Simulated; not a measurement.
# CH8Al2Ge: reading failed and doubtful runs

3 inputs were typed for CH8Al2Ge. Each is run as it stands; the log then has to tell whether the result can be used.

The runs use an electronic-structure code, Gaussian basis; the settings change from run to run.

## Step 1: The relaxed structure

An earlier PBE0-D4 in a triple-zeta def2 set relaxation fixed the geometry.

12 atoms, charge 0, spin multiplicity 1.

Atoms are counted from 1 here; the program's logs count them from 0.

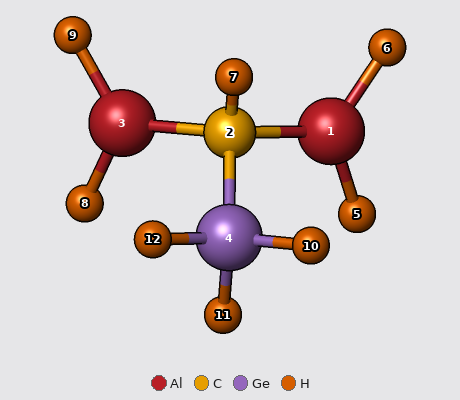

The geometry (aluminium red, carbon amber, germanium purple, hydrogen orange); atoms are numbered from 1 in the order of the file.

## Step 2: Try 1

Input file in.yaml:

```yaml
crystal:
  periodic: [false, false, false]
  atoms:
    - {symbol: Al, position_ang: [-1.022886, 1.628348, -0.208189]}
    - {symbol: C, position_ang: [0.212510, 0.305619, 0.338739]}
    - {symbol: Al, position_ang: [-0.207804, -0.941089, 1.732568]}
    - {symbol: Ge, position_ang: [0.947647, -0.709035, -1.198811]}
    - {symbol: H, position_ang: [-2.253158, 1.141525, -1.238795]}
    - {symbol: H, position_ang: [-1.041174, 3.102760, 0.289033]}
    - {symbol: H, position_ang: [1.110785, 0.932796, 0.764461]}
    - {symbol: H, position_ang: [-1.123342, -2.191989, 1.316857]}
    - {symbol: H, position_ang: [0.229021, -0.705180, 3.211771]}
    - {symbol: H, position_ang: [1.424361, 0.305369, -2.248890]}
    - {symbol: H, position_ang: [-0.264278, -1.486387, -1.811741]}
    - {symbol: H, position_ang: [2.076863, -1.598973, -0.855389]}
basis:
  gaussian: {orbitals: 6-31G}
hamiltonian: {xc: {name: CCSD(T)}}
output: {forces: true}
```

Launch:

```sh
dft run in.yaml --threads 4 --pin off --events-out ev --progress --plain --max-ram 10444MiB
```

What it wrote:

```text
Error: YAML parse error: error: line 18 column 19: hamiltonian.xc: no functional is named "CCSD(T)"; the names, which are not case-sensitive, are SVWN5, SPW92, PBE, PBE0, PBEsol, revPBE, revPBE0, RPBE, rPW86-PBE, HSE06, wPBEh, LC-wPBE, HISS, HF, BLYP, B3LYP, B3LYP5, BHLYP, CAM-B3LYP, r2SCAN, r2SCANh, r2SCAN0, r2SCAN50, B97, wB97, wB97X, wB97X-V, B97M-V, wB97M-V, B2PLYP, B2GP-PLYP, PBE0-DH, PBE-QIDH
  --> <input>:18:19
   |
16 | basis:
17 |   gaussian: {orbitals: 6-31G}
18 | hamiltonian: {xc: {name: CCSD(T)}}
   |                   ^ hamiltonian.xc: no functional is named "CCSD(T)"; the names, which are not case-sensitive, are SVWN5, SPW92, PBE, PBE0, PBEsol, revPBE, revPBE0, RPBE, rPW86-PBE, HSE06, wPBEh, LC-wPBE, HISS, HF, BLYP, B3LYP, B3LYP5, BHLYP, CAM-B3LYP, r2SCAN, r2SCANh, r2SCAN0, r2SCAN50, B97, wB97, wB97X, wB97X-V, B97M-V, wB97M-V, B2PLYP, B2GP-PLYP, PBE0-DH, PBE-QIDH
19 | output: {forces: true}
   |
```

Wall time 0.05 s (4 threads of AMD EPYC 9R45, shared host).

**Diagnosis.** Refused before any calculation. The method's name isn't one that the program takes here. Its coordinates are also moved off the relaxed structure. Fix: set xc to hf, put the coupled-cluster method under correlation, and drop any dispersion key.

## Step 3: Try 2

Input file in.yaml:

```yaml
crystal:
  periodic: [false, false, false]
  atoms:
    - {symbol: Al, position_ang: [-2.393770, 3.520969, -0.470736]}
    - {symbol: C, position_ang: [0.608014, 0.768683, 0.766717]}
    - {symbol: Al, position_ang: [-0.513353, -2.041413, 3.760446]}
    - {symbol: Ge, position_ang: [2.018036, -1.392786, -2.702478]}
    - {symbol: H, position_ang: [-4.927077, 2.454552, -2.625522]}
    - {symbol: H, position_ang: [-2.304004, 6.815740, 0.682843]}
    - {symbol: H, position_ang: [2.406946, 2.084702, 1.696630]}
    - {symbol: H, position_ang: [-2.468963, -4.800617, 2.888504]}
    - {symbol: H, position_ang: [0.522526, -1.561805, 7.060661]}
    - {symbol: H, position_ang: [3.151391, 0.735153, -5.094381]}
    - {symbol: H, position_ang: [-0.507757, -3.231516, -3.995180]}
    - {symbol: H, position_ang: [4.576973, -3.473543, -1.892702]}
basis:
  gaussian: {orbitals: aug-cc-pVTZ}
hamiltonian: {xc: {name: revPBE0}}
output: {forces: true}
```

Same command.

What it wrote, shortened:

```text
Functional definition: revPBE0
  name "revPBE0"
  cite "Zhang & Yang, Phys. Rev. Lett. 80, 890 (1998) doi:10.1103/PhysRevLett.80.890"
  cite "Adamo & Barone, J. Chem. Phys. 110, 6158 (1999) doi:10.1063/1.478522"
  cite "Perdew, Burke & Ernzerhof, Phys. Rev. Lett. 77, 3865 (1996) doi:10.1103/PhysRevLett.77.3865"
[...]
1920 factors; their error is unknown
[...]
mean field -70834.87972153 eV, -2603.1338161604 hartree, gradient 2.3e-6 eV, S^2 0.000000; 8 other end points of the search recorded, 0 dependent functions left out
[...]
reference -70834.87990867 eV, -2603.1338230376 hartree; 36, 36 occupied and 353, 353 virtual orbitals, 1920 factors
Total energy: -70834.87990867 eV, -2603.1338230376 hartree
Atom 0 at    -2.393770     3.520969    -0.470736 Å, force    -0.452049     0.461659    -0.222852 eV/Å
Atom 1 at     0.608014     0.768683     0.766717 Å, force     1.700646     0.922205     0.874403 eV/Å
Atom 2 at    -0.513353    -2.041413     3.760446 Å, force    -0.101510    -0.291562     0.366901 eV/Å
Atom 3 at     2.018036    -1.392786    -2.702478 Å, force     0.314442    -0.398508    -0.768657 eV/Å
Atom 4 at    -4.927077     2.454552    -2.625522 Å, force     0.528116     0.189013     0.445807 eV/Å
Atom 5 at    -2.304004     6.815740     0.682843 Å, force    -0.000863    -0.690475    -0.222218 eV/Å
Atom 6 at     2.406946     2.084702     1.696630 Å, force    -1.774736    -1.299239    -0.924846 eV/Å
Atom 7 at    -2.468963    -4.800617     2.888504 Å, force     0.405381     0.588747     0.159793 eV/Å
Atom 8 at     0.522526    -1.561805     7.060661 Å, force    -0.214666    -0.085928    -0.697233 eV/Å
Atom 9 at     3.151391     0.735153    -5.094381 Å, force    -0.379313    -0.682549     0.783309 eV/Å
Atom 10 at    -0.507757    -3.231516    -3.995180 Å, force     0.813290     0.610029     0.443054 eV/Å
Atom 11 at     4.576973    -3.473543    -1.892702 Å, force    -0.838738     0.676607    -0.237462 eV/Å
Dipole moment:    -0.441197     0.401327     0.738068 e Å
```

Wall time 87 s (4 threads of AMD EPYC 9R45, shared host); peak memory 2.3 GiB.

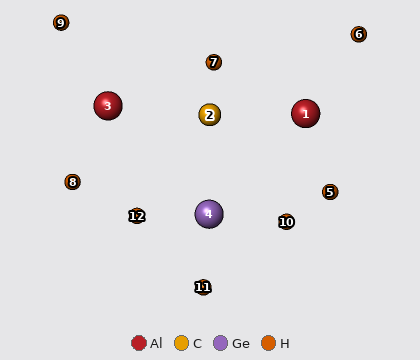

The geometry of this input.

**Diagnosis.** The run converged, but a converged run isn't a right one. The geometry is stretched to more than twice its size. The shortest distance is 2.42 Å (C2–H7), against 1.10 Å in the relaxed molecule. Its energy is no property of the relaxed molecule. Fix: use the relaxed coordinates.

## Step 4: Try 3

Input file in.yaml:

```yaml
crystal:
  periodic: [false, false, false]
  atoms:
    - {symbol: Al, position_ang: [-1.088077, 1.600441, -0.213971]}
    - {symbol: C, position_ang: [0.276370, 0.349401, 0.348508]}
    - {symbol: Al, position_ang: [-0.233342, -0.927915, 1.709294]}
    - {symbol: Ge, position_ang: [0.917289, -0.633085, -1.228399]}
    - {symbol: H, position_ang: [-2.239580, 1.115706, -1.193419]}
    - {symbol: H, position_ang: [-1.047275, 3.098064, 0.310383]}
    - {symbol: H, position_ang: [1.094066, 0.947592, 0.771195]}
    - {symbol: H, position_ang: [-1.122256, -2.182099, 1.312956]}
    - {symbol: H, position_ang: [0.237512, -0.709911, 3.209392]}
    - {symbol: H, position_ang: [1.432450, 0.334160, -2.315628]}
    - {symbol: H, position_ang: [-0.230798, -1.468871, -1.815991]}
    - {symbol: H, position_ang: [2.080442, -1.578883, -0.860319]}
basis:
  gaussian: {orbitals: aug-cc-pVDZ, point_charges: [{charge: 0.50, position_ang: [5.757, -0.789, -0.327]}]}
magnetization: {spin_polarized: true, initial_magnetization: 8}
hamiltonian: {xc: {name: r2SCAN50}}
output: {forces: true}
```

Launched as before.

What it wrote, shortened:

```text
Functional definition: r2SCAN50
  name "r2SCAN50"
  cite "Bursch, Neugebauer, Ehlert & Grimme, J. Chem. Phys. 156, 134105 (2022) doi:10.1063/5.0086040"
  cite "Furness, Kaplan, Ning, Perdew & Sun, J. Phys. Chem. Lett. 11, 8208 (2020) doi:10.1021/acs.jpclett.0c02405"
  cite "Furness, Kaplan, Ning, Perdew & Sun, J. Phys. Chem. Lett. 11, 9248 (2020) doi:10.1021/acs.jpclett.0c03077"
  parent r2scan
[...]
1861 factors; integrals over basis functions are off by at most 6.7e-4 eV
[...]
mean field -70851.75298366 eV, -2603.7538971064 hartree, gradient 2.2e-5 eV, S^2 20.054665; 6 other end points of the search recorded, 0 dependent functions left out
[...]
reference -70851.75304229 eV, -2603.7538992609 hartree; 40, 32 occupied and 145, 153 virtual orbitals, 1861 factors
Total energy: -70851.75304229 eV, -2603.7538992609 hartree
[...]
Atom 2 at    -0.233342    -0.927915     1.709294 Å, force     0.279289    -0.717261     0.447627 eV/Å
Atom 3 at     0.917289    -0.633085    -1.228399 Å, force     0.219543    -1.436537    -1.687228 eV/Å
Atom 4 at    -2.239580     1.115706    -1.193419 Å, force    -1.784387    -0.350545    -1.017675 eV/Å
Atom 5 at    -1.047275     3.098064     0.310383 Å, force    -0.364253     1.954790     0.588091 eV/Å
Atom 6 at     1.094066     0.947592     0.771195 Å, force     0.369715     0.512667     0.647061 eV/Å
Atom 7 at    -1.122256    -2.182099     1.312956 Å, force    -1.379424    -1.567618    -0.111195 eV/Å
Atom 8 at     0.237512    -0.709911     3.209392 Å, force     0.251757     0.002391     1.910523 eV/Å
Atom 9 at     1.432450     0.334160    -2.315628 Å, force    -0.068283     0.390872     0.452422 eV/Å
Atom 10 at    -0.230798    -1.468871    -1.815991 Å, force    -0.245784     0.213444     0.232993 eV/Å
Atom 11 at     2.080442    -1.578883    -0.860319 Å, force     0.189390     0.266191     0.595033 eV/Å
Dipole moment:    -2.779876     0.248947     0.418081 e Å
```

Wall time 17 s (4 threads of AMD EPYC 9R45, shared host); peak memory 1.1 GiB.

**Diagnosis.** The run converged, but a converged run isn't a right one. The spin is set far too high for this molecule. It asks for 8 unpaired electrons; the ground state has 0. Its energy belongs to an excited spin state, not the ground state. Fix: set initial_magnetization back to that of the ground state, and remove the point charge.

## Step 5: How the tries ended

| try | level | ended | cause | time |
| --- | --- | --- | --- | --- |
| 1 | CCSD(T)/6-31G | refused | the method's name isn't one that the program takes here | 0.05 s |
| 2 | revPBE0/aug-cc-pVTZ | converged | the geometry is stretched to more than twice its size | 87 s |
| 3 | r2SCAN50/aug-cc-pVDZ | converged | the spin is set far too high for this molecule | 17 s |

1 refused, 2 converged. A refusal costs next to no computing time. The dangerous case is the input that converges on a wrong geometry, charge, spin, basis or grid: often only a look at the input shows it.
